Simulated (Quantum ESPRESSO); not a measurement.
# Bands by layer and vacuum level of monolayer T-CdBr2, part 3 of 4

Wanted: the bands by layer, the work function or ionisation potential, and valence spectra of monolayer T-CdBr2. Spin–orbit coupling is left out of the bands unless a step names it.

Quantum ESPRESSO 7.5; DFT, PBEsol, plane waves, ultrasoft GBRV pseudopotentials, scalar-relativistic.

So far, gap on the k-mesh (eV): step 2 (the crystal that the slab is cut from) 2.72.

## Step 4: Self-consistent run

The self-consistent run comes first.

scf.in reads:

```
&control
  calculation = 'scf'
  prefix = 'pes'
  outdir = './tmp'
  pseudo_dir = './pp'
  tprnfor = .true.
/
&system
  ibrav = 0
  nat = 3
  ntyp = 2
  ecutwfc = 40.0
  ecutrho = 200.0
  occupations = 'smearing'
  nbnd = 21
  smearing = 'fd'
  degauss = 0.00147
/
&electrons
  conv_thr = 1.8e-08
  mixing_beta = 0.3
  electron_maxstep = 120
  mixing_mode = 'local-TF'
/
ATOMIC_SPECIES
Br 79.9040 br_pbesol_v1.4.uspp.F.UPF
Cd 112.4140 cd_pbesol_v1.uspp.F.UPF
CELL_PARAMETERS angstrom
 3.949999880 0.000000000 0.000000000
 -1.974999940 3.420798650 0.000000000
 0.000000000 0.000000000 18.111665850
ATOMIC_POSITIONS crystal
Br 0.333333330 0.666666670 0.586076890
Cd 0.666666670 0.333333330 0.500000000
Br 0.000000000 0.000000000 0.413923110
K_POINTS automatic
12 12 1 0 0 0
```

The run is started by

```sh
$ OMP_NUM_THREADS=1 mpirun -n 4 pw.x -nk 4 -in scf.in > scf.out
```

The log of the run:

```text
[banner, memory and clock lines left out]
Program PWSCF v.7.5 starts

          URL

     Message from routine setup:
     using ibrav=0 with symmetry is DISCOURAGED, use correct ibrav instead

     G-vector sticks info

     bravais-lattice index     =            0
     lattice parameter (alat)  =       7.4644  a.u.
     unit-cell volume          =    1651.5039 (a.u.)^3
     number of atoms/cell      =            3
     number of atomic types    =            2
     number of electrons       =        26.00
     number of Kohn-Sham states=           21
     kinetic-energy cutoff     =      40.0000  Ry
     charge density cutoff     =     200.0000  Ry
     scf convergence threshold =      1.8E-08
     mixing beta               =       0.3000
     number of iterations used =            8  local-TF  mixing
     Exchange-correlation= SLA  PW   PSX  PSC
                           (   1   4  10   8   0   0   0)

     celldm(1)=   7.464418  celldm(2)=   0.000000  celldm(3)=   0.000000
     celldm(4)=   0.000000  celldm(5)=   0.000000  celldm(6)=   0.000000

     crystal axes: (cart. coord. in units of alat)
               a(1) = (   1.000000   0.000000   0.000000 )
               a(2) = (  -0.500000   0.866025   0.000000 )
               a(3) = (   0.000000   0.000000   4.585232 )

     reciprocal axes: (cart. coord. in units 2 pi/alat)
               b(1) = (  1.000000  0.577351 -0.000000 )
               b(2) = (  0.000000  1.154701  0.000000 )
               b(3) = (  0.000000 -0.000000  0.218091 )

     PseudoPot. # 1 for Br read from file:
     ./pp/br_pbesol_v1.4.uspp.F.UPF
     Pseudo is Ultrasoft + core correction, Zval =  7.0
     Generated by new atomic code, or converted to UPF format
     Using radial grid of  879 points,  6 beta functions with:
                l(1) =   0
                l(2) =   0
                l(3) =   1
                l(4) =   1
                l(5) =   2
                l(6) =   2
     Q(r) pseudized with  8 coefficients,  rinner =    1.200   1.200   1.200
                                                       1.200   1.200

     PseudoPot. # 2 for Cd read from file:
     ./pp/cd_pbesol_v1.uspp.F.UPF
     Pseudo is Ultrasoft + core correction, Zval = 12.0
     Generated by new atomic code, or converted to UPF format
     Using radial grid of  889 points,  6 beta functions with:
                l(1) =   0
                l(2) =   0
                l(3) =   1
                l(4) =   1
                l(5) =   2
                l(6) =   2
     Q(r) pseudized with  6 coefficients,  rinner =    1.000   1.000   1.000
                                                       1.000   1.000

     atomic species   valence    mass     pseudopotential
     Br                7.00    79.90400     Br( 1.00)
     Cd               12.00   112.41400     Cd( 1.00)

     12 Sym. Ops., with inversion, found ( 6 have fractional translation)

   Cartesian axes

     site n.     atom                  positions (alat units)
         1        Br     tau(   1) = (  -0.0000000   0.5773500   2.6872985  )
         2        Cd     tau(   2) = (   0.5000000   0.2886750   2.2926160  )
         3        Br     tau(   3) = (   0.0000000   0.0000000   1.8979335  )

     number of k points=    19  Fermi-Dirac smearing, width (Ry)=  0.0015
                       cart. coord. in units 2pi/alat
        k(    1) = (   0.0000000   0.0000000   0.0000000), wk =   0.0138889
        k(    2) = (   0.0000000   0.0962251   0.0000000), wk =   0.0833333
        k(    3) = (   0.0000000   0.1924502   0.0000000), wk =   0.0833333
        k(    4) = (   0.0000000   0.2886753   0.0000000), wk =   0.0833333
        k(    5) = (   0.0000000   0.3849004   0.0000000), wk =   0.0833333
        k(    6) = (   0.0000000   0.4811254   0.0000000), wk =   0.0833333
        k(    7) = (   0.0000000  -0.5773505   0.0000000), wk =   0.0416667
        k(    8) = (   0.0833333   0.1443376   0.0000000), wk =   0.0833333
        k(    9) = (   0.0833333   0.2405627   0.0000000), wk =   0.1666667
        k(   10) = (   0.0833333   0.3367878   0.0000000), wk =   0.1666667
        k(   11) = (   0.0833333   0.4330129   0.0000000), wk =   0.1666667
        k(   12) = (   0.0833333   0.5292380   0.0000000), wk =   0.1666667
        k(   13) = (   0.1666667   0.2886753   0.0000000), wk =   0.0833333
        k(   14) = (   0.1666667   0.3849004   0.0000000), wk =   0.1666667
        k(   15) = (   0.1666667   0.4811254   0.0000000), wk =   0.1666667
        k(   16) = (   0.1666667   0.5773505   0.0000000), wk =   0.0833333
        k(   17) = (   0.2500000   0.4330129   0.0000000), wk =   0.0833333
        k(   18) = (   0.2500000   0.5292380   0.0000000), wk =   0.1666667
        k(   19) = (   0.3333333   0.5773505   0.0000000), wk =   0.0277778

     Dense  grid:    78791 G-vectors     FFT dimensions: (  36,  36, 160)

     Smooth grid:    56333 G-vectors     FFT dimensions: (  36,  36, 144)

     Initial potential from superposition of free atoms

     starting charge      25.4999, renormalised to      26.0000

     negative rho (up, down):  2.134E-02 0.000E+00
     Starting wfcs are   17 randomized atomic wfcs +    4 random wfcs

     per-process dynamical memory:    65.3 Mb

     Self-consistent Calculation

     iteration #  1     ecut=    40.00 Ry     beta= 0.30
     Davidson diagonalization with overlap
     ethr =  1.00E-02,  avg # of iterations =  8.6

     Threshold (ethr) on eigenvalues was too large:
     Diagonalizing with lowered threshold

     Davidson diagonalization with overlap
     ethr =  9.16E-05,  avg # of iterations = 12.5

     negative rho (up, down):  2.085E-02 0.000E+00

     total energy              =    -195.69963956 Ry
     estimated scf accuracy    <       0.02758014 Ry

     iteration #  2     ecut=    40.00 Ry     beta= 0.30
     Davidson diagonalization with overlap
     ethr =  1.06E-04,  avg # of iterations =  1.1

     negative rho (up, down):  2.010E-02 0.000E+00

     total energy              =    -195.69146924 Ry
     estimated scf accuracy    <       0.01783191 Ry

     iteration #  3     ecut=    40.00 Ry     beta= 0.30
     Davidson diagonalization with overlap
     ethr =  6.86E-05,  avg # of iterations =  2.0

     negative rho (up, down):  2.081E-02 0.000E+00

     total energy              =    -195.69427793 Ry
     estimated scf accuracy    <       0.00045020 Ry

     iteration #  4     ecut=    40.00 Ry     beta= 0.30
     Davidson diagonalization with overlap
     ethr =  1.73E-06,  avg # of iterations = 14.8

     negative rho (up, down):  2.090E-02 0.000E+00

[...]
estimated scf accuracy    <       0.00000760 Ry

     iteration #  7     ecut=    40.00 Ry     beta= 0.30
     Davidson diagonalization with overlap
     ethr =  2.92E-08,  avg # of iterations =  9.2

     negative rho (up, down):  2.108E-02 0.000E+00

     total energy              =    -195.69465976 Ry
     estimated scf accuracy    <       0.00000475 Ry

     iteration #  8     ecut=    40.00 Ry     beta= 0.30
     Davidson diagonalization with overlap
     ethr =  1.83E-08,  avg # of iterations =  2.0

     negative rho (up, down):  2.113E-02 0.000E+00

     total energy              =    -195.69466176 Ry
     estimated scf accuracy    <       0.00000164 Ry

     iteration #  9     ecut=    40.00 Ry     beta= 0.30
     Davidson diagonalization with overlap
     ethr =  6.29E-09,  avg # of iterations =  4.3

     negative rho (up, down):  2.112E-02 0.000E+00

     total energy              =    -195.69466218 Ry
     estimated scf accuracy    <       0.00000124 Ry

     iteration # 10     ecut=    40.00 Ry     beta= 0.30
     Davidson diagonalization with overlap
     ethr =  4.78E-09,  avg # of iterations =  2.0

     negative rho (up, down):  2.116E-02 0.000E+00

     total energy              =    -195.69466209 Ry
     estimated scf accuracy    <       0.00000126 Ry

     iteration # 11     ecut=    40.00 Ry     beta= 0.30
     Davidson diagonalization with overlap
     ethr =  4.78E-09,  avg # of iterations =  1.1

     negative rho (up, down):  2.122E-02 0.000E+00

     total energy              =    -195.69466188 Ry
     estimated scf accuracy    <       0.00000061 Ry

     iteration # 12     ecut=    40.00 Ry     beta= 0.30
     Davidson diagonalization with overlap
     ethr =  2.35E-09,  avg # of iterations =  2.6

     negative rho (up, down):  2.121E-02 0.000E+00

     total energy              =    -195.69466201 Ry
     estimated scf accuracy    <       0.00000015 Ry

     iteration # 13     ecut=    40.00 Ry     beta= 0.30
     Davidson diagonalization with overlap
     ethr =  5.91E-10,  avg # of iterations =  5.3

     negative rho (up, down):  2.122E-02 0.000E+00

     total energy              =    -195.69466202 Ry
     estimated scf accuracy    <       0.00000019 Ry

     iteration # 14     ecut=    40.00 Ry     beta= 0.30
     Davidson diagonalization with overlap
     ethr =  5.91E-10,  avg # of iterations =  2.2

     negative rho (up, down):  2.123E-02 0.000E+00

     total energy              =    -195.69466202 Ry
     estimated scf accuracy    <       0.00000004 Ry

     iteration # 15     ecut=    40.00 Ry     beta= 0.30
     Davidson diagonalization with overlap
     ethr =  1.60E-10,  avg # of iterations =  6.3

     negative rho (up, down):  2.122E-02 0.000E+00

     End of self-consistent calculation

          k = 0.0000 0.0000 0.0000 (  7083 PWs)   bands (ev):

   -17.2441 -16.7714 -10.3503 -10.3503 -10.2004 -10.0190 -10.0190  -6.6243
    -4.2784  -3.9071  -3.9071  -3.4308  -3.4308  -0.1091   1.7914   3.2334
     3.4367   4.3547   4.6987   4.6987   5.4232

          k = 0.0000 0.0962 0.0000 (  7087 PWs)   bands (ev):

   -17.2148 -16.7646 -10.3394 -10.3361 -10.1859 -10.0246 -10.0195  -6.6319
    -4.2535  -4.1373  -3.9791  -3.6350  -3.4409   0.1237   2.0878   3.2885
     3.5090   4.1418   4.7239   4.8147   5.4651

          k = 0.0000 0.1925 0.0000 (  7109 PWs)   bands (ev):

   -17.1329 -16.7461 -10.3130 -10.2965 -10.1448 -10.0395 -10.0164  -6.6669
    -4.6898  -4.1901  -4.1690  -4.0524  -3.4687   0.5894   2.6394   3.3937
     3.7177   3.9617   4.9176   5.0834   5.5791

          k = 0.0000 0.2887 0.0000 (  7081 PWs)   bands (ev):

   -17.0153 -16.7219 -10.2876 -10.2463 -10.0812 -10.0571  -9.9987  -6.7564
    -5.2848  -4.5794  -4.4152  -3.9884  -3.5060   0.8370   2.6613   3.8868
     4.0405   4.3928   5.2009   5.3046   5.5983

          k = 0.0000 0.3849 0.0000 (  7073 PWs)   bands (ev):

   -16.8887 -16.7010 -10.2763 -10.2184 -10.0636  -9.9976  -9.9635  -6.8993
    -5.8272  -4.8416  -4.6498  -3.8685  -3.5422   0.6847   2.6325   4.3197
     4.4734   5.0530   5.2855   5.3515   5.5913

          k = 0.0000 0.4811 0.0000 (  7063 PWs)   bands (ev):

   -16.7831 -16.6946 -10.2759 -10.2235 -10.0567  -9.9273  -9.9147  -7.0311
    -6.2187  -4.9310  -4.8161  -3.7900  -3.5681   0.4433   2.6020   4.4522
     4.8152   5.3044   5.3088   5.7539   6.2107

          k = 0.0000-0.5774 0.0000 (  7034 PWs)   bands (ev):

   -16.7253 -16.7104 -10.2771 -10.2308 -10.0522  -9.9122  -9.8783  -7.0827
    -6.3635  -4.9449  -4.8760  -3.7647  -3.5774   0.3440   2.5780   4.5715
     4.6213   5.2757   6.1297   6.1539   6.3978

          k = 0.0833 0.1443 0.0000 (  7099 PWs)   bands (ev):

   -17.1592 -16.7519 -10.3215 -10.3075 -10.1590 -10.0338 -10.0189  -6.6530
    -4.4505  -4.3165  -4.1753  -3.7651  -3.5408   0.4723   2.5694   3.3286
     3.6495   3.9157   4.8547   4.9667   5.5973

          k = 0.0833 0.2406 0.0000 (  7082 PWs)   bands (ev):

[...]
3.9230   4.0791   5.0806   5.1104   5.8371

          k = 0.0833 0.3368 0.0000 (  7075 PWs)   bands (ev):

[...]
4.2813   4.6459   5.2295   5.3948   5.5457

          k = 0.0833 0.4330 0.0000 (  7064 PWs)   bands (ev):

[...]
4.7469   5.0771   5.2349   5.5984   5.9185

          k = 0.0833 0.5292 0.0000 (  7037 PWs)   bands (ev):

[...]
4.7882   5.0345   5.7864   6.2072   6.5933

          k = 0.1667 0.2887 0.0000 (  7055 PWs)   bands (ev):

[...]
4.3206   4.3952   5.1778   5.3242   5.6932

          k = 0.1667 0.3849 0.0000 (  7047 PWs)   bands (ev):

[...]
4.7506   4.9216   5.4356   5.5524   5.7436

          k = 0.1667 0.4811 0.0000 (  7034 PWs)   bands (ev):

[...]
5.0472   5.1194   5.6361   6.0502   6.3310

          k = 0.1667 0.5774 0.0000 (  7014 PWs)   bands (ev):

   -16.7014 -16.6992 -10.2328 -10.1727 -10.0473  -9.9506  -9.9210  -7.0379
    -6.1607  -5.3178  -5.0275  -3.8991  -3.7641   0.7500   3.2994   4.4236
     4.9766   5.1418   6.2181   6.2743   6.6728

          k = 0.2500 0.4330 0.0000 (  7034 PWs)   bands (ev):

   -16.7583 -16.6793 -10.2282 -10.1305 -10.0338 -10.0276  -9.9471  -6.9731
    -5.8564  -5.5275  -4.9028  -4.0886  -3.7180   0.9860   3.8289   3.8495
     5.1871   5.2948   5.9231   5.9741   6.0740

          k = 0.2500 0.5292 0.0000 (  7024 PWs)   bands (ev):

   -16.7017 -16.6785 -10.1929 -10.1288 -10.0373  -9.9952  -9.9554  -6.9992
    -5.9231  -5.6111  -5.1896  -4.0081  -3.7921   0.9665   3.7826   4.0827
     5.3964   5.6273   6.1059   6.2649   6.6437

          k = 0.3333 0.5774 0.0000 (  7008 PWs)   bands (ev):

   -16.6796 -16.6796 -10.1396 -10.1396 -10.0147 -10.0147  -9.9819  -6.9875
    -5.7425  -5.7425  -5.4380  -3.9108  -3.9108   1.0204   3.9849   3.9849
     5.7025   5.8959   6.3085   6.3085   6.4635

     the Fermi energy is    -2.2460 ev

!    total energy              =    -195.69466204 Ry
     estimated scf accuracy    <          3.5E-09 Ry
     smearing contrib. (-TS)   =       0.00000000 Ry
     internal energy E=F+TS    =    -195.69466204 Ry

     The total energy is F=E-TS. E is the sum of the following terms:
     one-electron contribution =    -611.43965889 Ry
     hartree contribution      =     315.69193350 Ry
     xc contribution           =     -78.42864582 Ry
     ewald contribution        =     178.48170917 Ry

     convergence has been achieved in  15 iterations

     negative rho (up, down):  2.122E-02 0.000E+00

     Forces acting on atoms (cartesian axes, Ry/au):

     atom    1 type  1   force =     0.00000000    0.00000000    0.00240080
     atom    2 type  2   force =     0.00000000    0.00000000    0.00000000
     atom    3 type  1   force =     0.00000000   -0.00000000   -0.00240080

     Total force =     0.003395     Total SCF correction =     0.000039

     XML data file, charge density, pseudopotentials, collected wavefunctions

                                        0.00s GPU  (     472 calls)
```

Run time: 1.7 min. Hardware: 4 MPI ranks of Intel Xeon at 2.50GHz (Skylake/Cascade Lake), shared host; 6.6 min of CPU time.

Numbers from this step:

```
free energy       : -2662.5615 eV
Fermi energy      : -2.246 eV
gap on the k-mesh : 3.322 eV
```

## Step 5: Planar potential and vacuum level

pp.x writes the bare plus Hartree potential and average.x takes its planar mean, whose flat part in the vacuum is the vacuum level.

pp.in reads:

```
&inputpp
  prefix = 'pes'
  outdir = './tmp'
  filplot = 'v.dat'
  plot_num = 11
/
```

average.in reads:

```
1
v.dat
1.0
400
3
3.779
```

The run is started by

```sh
$ OMP_NUM_THREADS=1 pp.x -in pp.in > pp.out
$ OMP_NUM_THREADS=1 average.x < average.in > average.out
```

The log of the run:

```text
[banner, memory and clock lines left out]
Program POST-PROC v.7.5 starts

          URL

     ./tmp/pes.save/

     IMPORTANT: XC functional enforced from input :
     Exchange-correlation= PBESOL
                           (   1   4  10   8   0   0   0)
     Any further DFT definition will be discarded
     Please, verify this is what you really want

     G-vector sticks info

     negative rho (up, down):  2.122E-02 0.000E+00

     Calling punch_plot, plot_num =  11
     Writing data to file  v.dat
     Message from routine chdens:
     namelist plot not found or invalid, exiting
```

It took 5.9 s on 1 MPI rank.

This step gave:

| Item | Value |
| --- | --- |
| ionisation potential, upper face | 7.147 eV |
| upper vacuum level less the lowest empty level (Kohn–Sham affinity) | 3.825 eV |
| ionisation potential, lower face | 7.147 eV |

From the valence-band maximum. Planar mean, electrostatic potential against z:

```
z (Å)  planar mean, electrostatic potential (eV)
    0                                       7.15
    1                                       7.15
    2                                       7.15
    3                                       7.15
    4                                       7.15
    5                                       7.13
    6                                       6.80
    7                                       1.90
    8                                     -0.435
    9                                      -4.65
   10                                      -1.35
   11                                       3.37
   12                                       6.64
   13                                       7.13
   14                                       7.15
   15                                       7.15
   16                                       7.15
   17                                       7.15
   18                                       7.15
```

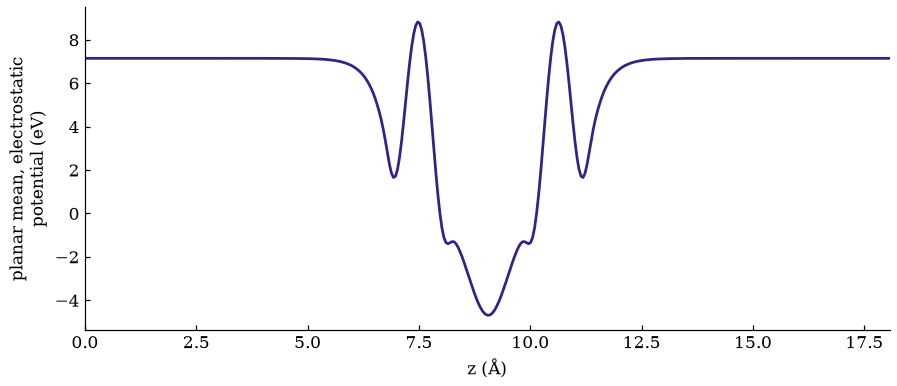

Planar mean, electrostatic potential, plotted against z.

[end of part 3 of 4]

[Logs are printed without paths, hosts, clocks, repeated set-up lines and the standing remarks that a program may print on its own settings, such as how far it seeks lower states.]

[Hosts, paths, dates, database ids (printed as entryN), source tags and the programs' standing remarks are cut or masked in the printed files.]

[Maps of the electrostatic potential energy from the unnamed code leave out the sawtooth potential of an applied field or a dipole correction, so their vacuum need not be flat; work functions include it.]
